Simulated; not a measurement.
## Run report: Cs, single-point calculation

System: Cs (I4/mmm, 1 atom in the cell).
Method: DFT PBEsol, scalar-relativistic, plane waves, PAW, no spin polarisation.

The structure derives from an entry of the Crystallography Open Database. It belongs to a series of runs on one base structure; here: strain +0.000 along x and y, +0.080 along z, atoms carried along. Figures and captions count atoms from 1; the log counts them from 0 in places.

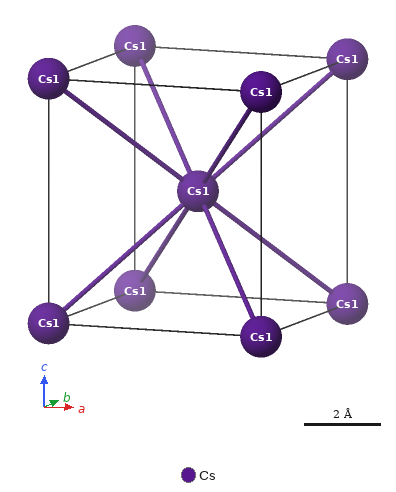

Figure 1. The structure (ball-and-stick view of the cell 2 times as large as that of the calculation, set on its symmetry axes, seen slightly off an axis; atoms are numbered from 1 in the order of the input). An atom can appear more than once, as a periodic image.

## Summary

```json
{"quantity": "outcome", "value": "converged"}
{"quantity": "space group (tolerance 0.01 Å)", "value": "I4/mmm (139)"}
{"quantity": "electrons treated", "value": "9"}
{"quantity": "free energy", "value": "−5585.7950 eV"}
{"quantity": "Fermi energy", "value": "1.995 eV"}
{"quantity": "gap on the k-point mesh", "value": "none (metallic)"}
{"quantity": "pressure", "value": "−0.16 GPa"}
{"quantity": "largest force (length of the vector)", "value": "under 0.001 eV/Å"}
{"quantity": "hardware", "value": "1 thread of Arm Neoverse V2, 24 GiB of memory available, shared host"}
{"quantity": "wall time", "value": "8.3 s"}
{"quantity": "peak memory", "value": "0.46 GiB"}
```

## Input file
```yaml
crystal:
  lattice:
    - [-3.0225, 3.0225, 3.2643]
    - [3.0225, -3.0225, 3.2643]
    - [3.0225, 3.0225, -3.2643]
  atoms:
    - { symbol: Cs, position: [0.0, 0.0, 0.0] }
basis:
  ecutwfc: 420
kpoints:
  mp_grid: { grid: [12, 12, 12] }
hamiltonian:
  xc: pbesol
scf:
  occupations: { method: gaussian, width: 0.15 }
output:
  forces: true
  stress: true
  eigenvalues: true
```

Launched with:
```bash
dft run input.yaml --threads 1 --pin off --max-ram 2560MiB --backend cpu --events-out ev --progress --plain --runs-dir out
```

## Log
```
Engine: dft, aarch64-unknown-linux-gnu
Pseudopotentials: kind: paw
Pseudopotential: Cs, paw, valence charge 9, recommended cutoff 420 eV (normal), Cs.paw
Functional definition: PBEsol
  exchange = pbesol_x
  correlation = pbesol_c
Crystal: 1 atoms, lattice volume = 119.284 Å³
Basis set: ecut = 420 eV, 2283 PW (Γ), exchange–correlation on 72×72×72 points (8 copies of the dense FFT grid, shifted against one another)
Bands: 9, of which v1, the nominal top of the filled ones, is band 5 counted from 1 (4 counted from 0)
Symmetry: 16 space group operations
Space group: I4/mmm (ITA 139), of the structure as read, at distance tolerance 4.9e-5 Å
k-points: 163 of 1728
Non-local potential: Cs, projectors of the file, l = 0: 3, l = 1: 2, l = 2: 2, l = 3: 2
PAW form: soft (Blöchl's): semilocal exchange-correlation on the pseudo side does not see the compensation charge
PAW frozen core: Cs, regenerated for the run's functional, and the local potential with it (the file was generated under x = pbe(κ = 0.804, μ = 0.2195149727645171), c = pbe(β = 0.06672455060314922))
PAW one-centre angular grid: Cs, 194 points (default); XC on 64 Gauss nodes
Initial density: superposition of atomic densities (neutral atoms: chi_scale 0, normalization atom), corrected by the library's trained network
Initial wavefunctions: pseudopotential atomic-orbital guess
Functional: x = pbesol(κ = 0.804, μ = 0.12345679012345678), c = pbesol(β = 0.046)
SCF iter   1: F=—  HF=-5585.794479 eV  |F-HF|=—  |Δ(HF+E_count)|=         —  Δρ=4.92e-4  dr2=3.16e-4  ethr=1.77e-3  ⟨swp⟩=6.0  Hψ=11858  notcnv=0
preconditioner: auto → Kerker (q_TF=auto, 1.774 Å⁻¹)  [metal: Δε(μ)=0.013 eV  Ē_g=2.638 eV  σ=0.150 eV  W_gap=0.05  n_scr=12 (ndim 8)  ℏωp=3.4 eV  f_vac=0.000  D(μ)=1.39/eV (n_scr^D=8)]
SCF iter   2: F=—  HF=-5585.794855 eV  |F-HF|=—  |Δ(HF+E_count)|=   3.77e-4  Δρ=3.08e-4  dr2=1.49e-4  ethr=3.51e-6  ⟨swp⟩=2.2  Hψ=3570  notcnv=0
SCF iter   3: F=—  HF=-5585.794959 eV  |F-HF|=—  |Δ(HF+E_count)|=   1.03e-4  Δρ=9.19e-5  dr2=1.62e-5  ethr=1.66e-6  ⟨swp⟩=2.0  Hψ=2211  notcnv=0
SCF iter   4: F=—  HF=-5585.794963 eV  |F-HF|=—  |Δ(HF+E_count)|=   4.42e-6  Δρ=4.00e-5  dr2=5.09e-6  ethr=1.80e-7  ⟨swp⟩=2.0  Hψ=2205  notcnv=0
SCF iter   5: F=—  HF=-5585.794964 eV  |F-HF|=—  |Δ(HF+E_count)|=   1.39e-6  Δρ=1.18e-5  dr2=2.03e-7  ethr=5.65e-8  ⟨swp⟩=2.6  Hψ=2169  notcnv=0
SCF iter   6: F=-5585.794965 eV  HF=-5585.794965 eV  |F-HF|=8.59e-9  |Δ(HF+E_count)|=   1.73e-7  Δρ=2.44e-6  dr2=1.70e-8  ethr=1.11e-9  ⟨swp⟩=5.7  Hψ=7479  notcnv=0
SCF 1 converged in 6 iterations: F = -5585.794965 eV  dr2 = 1.70e-8
  greatest PAW one-centre occupation: 0.930 electrons in one spin orbital (limit 2), on the Cs atom at site 0 (counted from 0), in its partial waves of l = 0
```

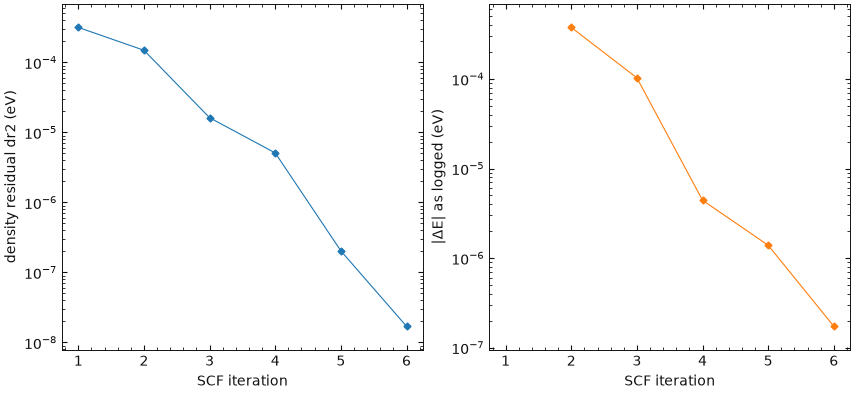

Figure 2. Convergence of the self-consistent field: density residual dr2 and size of the energy change against the SCF iteration. The residual falls at every step.

```
SCF converged after 6 iterations
Free energy (F): -5585.794965 eV
Harris-Foulkes:  -5585.794965 eV  (|F-HF|=8.59e-9)
Internal energy: -5585.779388 eV  (E = F + TS)
E sigma→0 (E₀):  -5585.787176 eV
Entropy (-TS):   -0.015577 eV (-15.577 meV/atom)
Fermi energy:    1.995436 eV
--- Per-component energies (eV) ---
  E_band       = -94.211730
  E_kinetic    = 140.785293
  E_local      = -401.787345  (includes V_loc(G=0)·N_el)
  E_nonlocal   = 31.258131
  E_hartree    = 140.727403
  E_xc         = -171.165902
  E_vxc        = -124.088693  (∫ρ·V_xc dr)
  E_paw        = -4983.565134  (= ΣΔE_a)
  E_vpaw       = -21.835032  (= ΣTr[D̂ρ^β])
  E_aug_tail   = -0.000001  (compensation charges beyond the density's cutoff)
  E_ewald      = -342.175991
  E_core_change = 0.144160  (= ΣΔE_core)
  E_smearing   = -0.015577  (= −TS)
  E_closure    = -0.000000  (closes the sum)
  Σ components = -5585.794965   (vs F -5585.794965, Δ=0.00e0)
--- Forces (eV/Å), atoms counted from 1 ---
  atom   1  Cs    -0.00000000     0.00000000    -0.00000000
  max |Σ_I F_I| component: 4.93e-32 eV/Å
--- Stress (GPa, compression-positive) ---
       -0.163112       0.000000       0.000000
        0.000000      -0.163112       0.000000
        0.000000      -0.000000      -0.165561
  P = ⅓ Tr σ = -0.1639 GPa (-1.639 kbar)
--- Band table (eV; the first three rows and the last of 163) ---
  k-point 0: bands = ["-21.8771", "-8.5977", "-8.5977", "-8.5976", "0.3519", "4.3923", "4.3923", "4.6871", "5.1002"]
  k-point 1: bands = ["-21.8767", "-8.6060", "-8.6006", "-8.5981", "0.4301", "4.2922", "4.4646", "4.5933", "5.0999"]
  k-point 2: bands = ["-21.8757", "-8.6285", "-8.6090", "-8.5991", "0.6576", "4.0656", "4.2557", "4.6795", "5.1184"]
  k-point 162: bands = ["-21.8673", "-8.6964", "-8.6777", "-8.6777", "2.6136", "2.7596", "4.5019", "5.0950", "5.0950"]
```

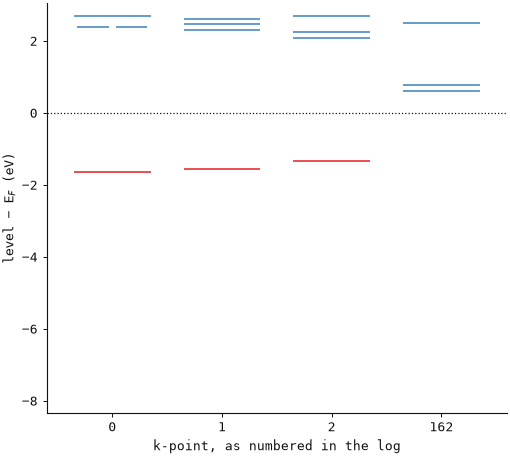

Figure 3. Kohn–Sham levels near the Fermi level (dotted) at the few k-points that the log prints; levels within 0.02 eV of each other stand side by side. The system is metallic on the full mesh.
